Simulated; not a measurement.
# Band structure of TlCl

TlCl, cubic, space group Pm3̄m (No. 221); a = 3.834 Å. The plot shows bands taken from an LDA calculation by the program (a plane-wave cutoff of 420 eV and 6 × 6 × 6 k-points). Dots are the computed points. Zero is the top of the valence band.

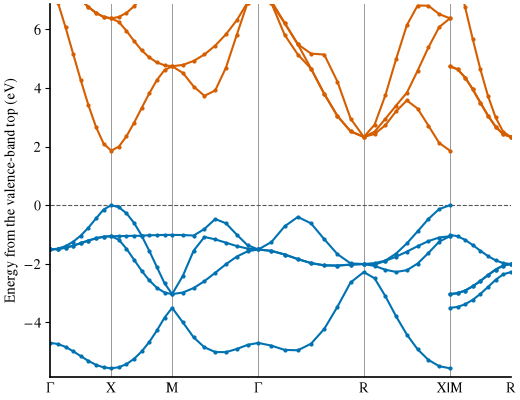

**Where on the path does the valence band peak?** At X.

**Where is the bottom of the conduction band?** At X.

**Is the gap on this path direct, and how large is it?** Direct, 1.86 eV.

Gaps from LDA tend to fall short of measured ones, often by a third or more. The run leaves out spin–orbit coupling, which for Tl splits and shifts bands noticeably.

Run time: 2.6 s on 4 threads of Intel Xeon at 2.50GHz (Skylake/Cascade Lake), shared host (SCF and bands, LDA, TlCl, 2 atoms, k-mesh 6×6×6, cutoff 420 eV).
